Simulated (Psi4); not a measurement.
# B3LYP/6-31G(d) (spherical functions) run of SCl2O2 (sulfuryl chloride)

Aim: the energy change on altering one bond length of SCl2O2 (sulfuryl chloride) at B3LYP/6-31G* (spherical functions), from 2 runs. 

The results are computed with Psi4 1.11.

3 further runs of the same task are left out: 2 that didn't finish, 1 set aside as unsound or not needed.

**What was measured.**

From NIST CCCBDB, for the gas: dipole moment 1.81 D.

The runs below are set against these values where they give the same quantity.

**1. The structure to begin with**

SCl2O2 has 5 atoms, charge 0, and is taken as a singlet. As SMILES, `O=S(=O)(Cl)Cl`. Geometry: relaxed at PBE0-D4/def2-TZVP.

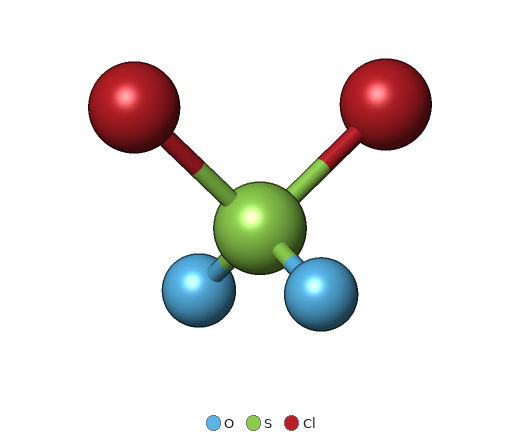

The structure, seen from a chosen angle (oxygen blue, sulfur green, chlorine red).

**2. The energy at B3LYP/6-31G(d) (spherical functions)**

The input, cl2o2s.xyz:

```xyz
5
Cl2O2S
O      0.866100     0.300300    -1.246600
S     -0.068500     0.126800    -0.197800
O     -1.381700     0.653700    -0.241000
Cl    -0.209600    -1.845200     0.179900
Cl     0.793700     0.764400     1.505600
```

The input, cl2o2s_ase.py:

```python
import numpy as np
from ase.calculators.psi4 import Psi4
from ase.io import read

mol = read('cl2o2s.xyz')
calc = Psi4(atoms=mol, method='b3lyp', basis='6-31G*', memory='1600MB', num_threads=1, charge=0, multiplicity=1, label='cl2o2s')
calc.psi4.set_options({'puream': True, 'e_convergence': 1e-09, 'd_convergence': 1e-08, 'scf_type': 'pk', 'dft_radial_points': 99, 'dft_spherical_points': 590})
mol.calc = calc

print(f'energy: {mol.get_potential_energy():.6f} eV')
```

Command:

```bash
python cl2o2s_ase.py
```

cl2o2s.dat:

```text
=> Loading Basis Set <=

    Name: 6-31G*
    Role: ORBITAL
    Keyword: BASIS

         ---------------------------------------------------------
                                   SCF
                              RKS Reference
                        1 Threads,   1525 MiB Core
         ---------------------------------------------------------

  ==> Geometry <==

    Molecular point group: c1
    Full point group: C1

    Geometry (in Angstrom), charge = 0, multiplicity = 1:

       Center              X                  Y                   Z               Mass
    ------------   -----------------  -----------------  -----------------  -----------------
         O            0.791504993239     0.438322279449    -1.461850002879    15.994914619570
         S           -0.143095006761     0.264822279449    -0.413050002879    31.972071174400
         O           -1.456295006761     0.791722279449    -0.456250002879    15.994914619570
         CL          -0.284195006761    -1.707177720551    -0.035350002879    34.968852682000
         CL           0.719104993239     0.902422279449     1.290349997121    34.968852682000

  Running in c1 symmetry.

  Rotational constants: A =      0.11620  B =      0.07772  C =      0.06410 [cm^-1]
  Rotational constants: A =   3483.62069  B =   2330.09741  C =   1921.76463 [MHz]
  Nuclear repulsion =  404.866142157148261

  Charge       = 0
  Multiplicity = 1
  Electrons    = 66
  Nalpha       = 33
  Nbeta        = 33

  ==> Algorithm <==

  SCF Algorithm Type is PK.
  DIIS enabled.
  MOM disabled.
  Fractional occupation disabled.
  Guess Type is SAD.
  Energy threshold   = 1.00e-09
  Density threshold  = 1.00e-08
  Integral threshold = 1.00e-12

  ==> Primary Basis <==

  Basis Set: 6-31G*
    Blend: 6-31G*
    Number of shells: 36
    Number of basis functions: 82
    Number of Cartesian functions: 87
    Spherical Harmonics?: true
    Max angular momentum: 2

  ==> DFT Potential <==

   => LibXC <=

    Version 7.1.2

   => Composite Functional: B3LYP <=

    B3LYP Hyb-GGA Exchange-Correlation Functional

    Deriv               =              1
    GGA                 =           TRUE
    Meta                =          FALSE

    Exchange Hybrid     =           TRUE
    MP2 Hybrid          =          FALSE

   => Exchange Functionals <=

    0.0800   Slater exchange
    0.7200         Becke 88

   => Exact (HF) Exchange <=

    0.2000               HF

   => Correlation Functionals <=

    0.1900   Vosko, Wilk & Nusair (VWN5_RPA)
    0.8100   Lee, Yang & Parr

   => LibXC Density Thresholds  <==

    XC_HYB_GGA_XC_B3LYP:  1.00E-15

   => Molecular Quadrature <=

    Radial Scheme          =       TREUTLER
    Pruning Scheme         =           NONE
    Nuclear Scheme         =       TREUTLER

    Blocking Scheme        =         OCTREE
    BS radius alpha        =              1
    Pruning alpha          =              1
    Radial Points          =             99
    Spherical Points       =            590
    Total Points           =         270314
    Total Blocks           =           2073
    Max Points             =            255
    Max Functions          =             79
    Weights Tolerance      =       1.00E-15

  ==> Integral Setup <==

  Using in-core PK algorithm.
   Calculation information:
      Number of atoms:                   5
      Number of AO shells:              36
      Number of primitives:            111
      Number of atomic orbitals:        87
      Number of basis functions:        82

      Integral cutoff                 1.00e-12
      Number of threads:                 1

  Performing in-core PK
  Using 11583812 doubles for integral storage.
  We computed 190832 shell quartets total.
  Whereas there are 222111 unique shell quartets.

  ==> DiskJK: Disk-Based J/K Matrices <==

    J tasked:                  Yes
    K tasked:                  Yes
    wK tasked:                  No
    Memory [MiB]:              633
    Schwarz Cutoff:          1E-12

  Cached 100.0% of DFT collocation blocks in 0.499 [GiB].

  Minimum eigenvalue in the overlap matrix is 7.3800876479E-03.
  Reciprocal condition number of the overlap matrix is 1.8362635553E-03.
    Using symmetric orthogonalization.

  ==> Pre-Iterations <==

  SCF Guess: Superposition of Atomic Densities via on-the-fly atomic UHF (no occupation information).

   -------------------------
    Irrep   Nso     Nmo
   -------------------------
     A         82      82
   -------------------------
    Total      82      82
   -------------------------

  ==> Iterations <==

                        Total Energy        Delta E     RMS |[F,P]|

   @RKS iter SAD: -1469.45115723823665   -1.46945e+03   0.00000e+00
   @RKS iter   1: -1468.62105919014198    8.30098e-01   1.08569e-02 ADIIS/DIIS
   @RKS iter   2: -1467.45310968977287    1.16795e+00   2.32820e-02 ADIIS/DIIS
   @RKS iter   3: -1468.90891550462675   -1.45581e+00   1.96670e-03 ADIIS/DIIS
   @RKS iter   4: -1468.91974143569132   -1.08259e-02   1.03321e-03 ADIIS/DIIS
   @RKS iter   5: -1468.92368316584111   -3.94173e-03   2.44923e-04 ADIIS/DIIS
   @RKS iter   6: -1468.92388549876478   -2.02333e-04   3.83992e-05 DIIS
   @RKS iter   7: -1468.92389074366292   -5.24490e-06   6.77366e-06 DIIS
   @RKS iter   8: -1468.92389081355736   -6.98944e-08   5.23821e-06 DIIS
   @RKS iter   9: -1468.92389088451409   -7.09567e-08   8.29118e-07 DIIS
   @RKS iter  10: -1468.92389088655864   -2.04454e-09   1.64507e-07 DIIS
   @RKS iter  11: -1468.92389088665300   -9.43601e-11   2.66300e-08 DIIS
   @RKS iter  12: -1468.92389088665686   -3.86535e-12   6.02267e-09 DIIS
  Energy and wave function converged.

  ==> Post-Iterations <==

   Electrons on quadrature grid:
      Ntotal   =   65.9999992153 ; deviation = -7.847e-07

    Orbital Energies [Eh]
    ---------------------

    Doubly Occupied:

       1A   -101.578860     2A   -101.578839     3A    -89.169137
       4A    -19.210334     5A    -19.210303     6A     -9.515596
       7A     -9.515545     8A     -8.211733     9A     -7.279080
      10A     -7.279066    11A     -7.268145    12A     -7.268128
      13A     -7.267763    14A     -7.267747    15A     -6.175506
      16A     -6.175025    17A     -6.173526    18A     -1.202045
      19A     -1.091069    20A     -0.928896    21A     -0.891516
      22A     -0.671697    23A     -0.576017    24A     -0.548683
      25A     -0.519376    26A     -0.416244    27A     -0.413507
      28A     -0.412137    29A     -0.401411    30A     -0.389308
      31A     -0.355692    32A     -0.352461    33A     -0.349829

    Virtual:

      34A     -0.122014    35A     -0.033857    36A      0.042330
      37A      0.077782    38A      0.266580    39A      0.269177
      40A      0.322669    41A      0.346492    42A      0.368191
      43A      0.379517    44A      0.427520    45A      0.439164
      46A      0.440247    47A      0.456863    48A      0.500368
      49A      0.525331    50A      0.568967    51A      0.608213
      52A      0.633352    53A      0.738730    54A      0.769946
      55A      0.810494    56A      0.810534    57A      0.812982
      58A      0.816612    59A      0.851305    60A      0.852601
      61A      0.887083    62A      0.915517    63A      0.938019
      64A      0.975208    65A      0.976850    66A      1.094997
      67A      1.126304    68A      1.187032    69A      1.225118
      70A      1.246022    71A      1.587405    72A      1.664550
      73A      1.730096    74A      1.740439    75A      1.768302
      76A      1.771840    77A      1.901006    78A      2.008138
      79A      2.064062    80A      2.254604    81A      2.721679
      82A      2.800026

    Final Occupation by Irrep:
              A
    DOCC [    33 ]
    NA   [    33 ]
    NB   [    33 ]

  @RKS Final Energy: -1468.92389088665686

   => Energetics <=

    Nuclear Repulsion Energy =            404.8661421571482606
    One-Electron Energy =               -2831.1409040770154206
    Two-Electron Energy =                1037.5854166567628454
    DFT Exchange-Correlation Energy =     -80.2345456235524352
    Empirical Dispersion Energy =           0.0000000000000000
    VV10 Nonlocal Energy =                  0.0000000000000000
    Total Energy =                      -1468.9238908866568636

Computation Completed

Properties will be evaluated at   0.000000,   0.000000,   0.000000 [a0]

Properties computed using the SCF density matrix

 Multipole Moments:

 ------------------------------------------------------------------------------------
     Multipole            Electronic (a.u.)      Nuclear  (a.u.)        Total (a.u.)
 ------------------------------------------------------------------------------------

 L = 1.  Multiply by 2.5417464519 to convert [e a0] to [Debye]
 Dipole X            :          0.5680089           -0.4051014            0.1629074
 Dipole Y            :         -1.0508252            0.7495985           -0.3012267
 Dipole Z            :          1.6382703           -1.1689849            0.4692853
 Magnitude           :                                                    0.5809519

 ------------------------------------------------------------------------------------

	total time  =          5 seconds =       0.08 minutes
```

On the terminal:

```text
energy: -39971.455035 eV
```

It took 6 s on 1 thread of AMD EPYC 9R45 (Zen 5), shared host; peak memory 0.83 GiB.

(Part 1 of 2 ends here.)
